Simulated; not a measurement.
# Electron bands of MoSi₂, by element

MoSi₂ (space group I4/mmm, No. 139), a = 3.200 Å and c = 7.861 Å. A PBE calculation with spin–orbit coupling by the program (a plane-wave cutoff of 420 eV and 16 × 16 × 16 k-points). The size of the dots shows how much of each state lies on each element, as shares of the weight projected on atoms.

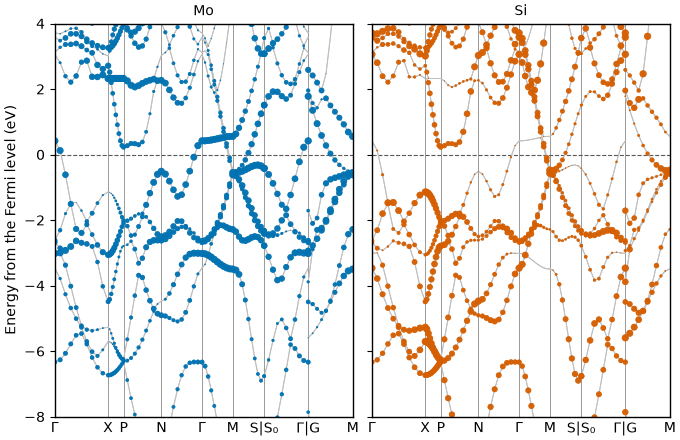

Within 0.3 eV of the Fermi level the states on these lines have 65 % of their weight on Mo and 35 % on Si.

Cost of the run (SCF, bands and DOS, PBE, spin-orbit, Si2Mo, 3 atoms, k-mesh 16×16×16, cutoff 420 eV, dense mesh 28×28×28): 5.4 min of wall time on 2 threads of Arm Neoverse V2, shared host.
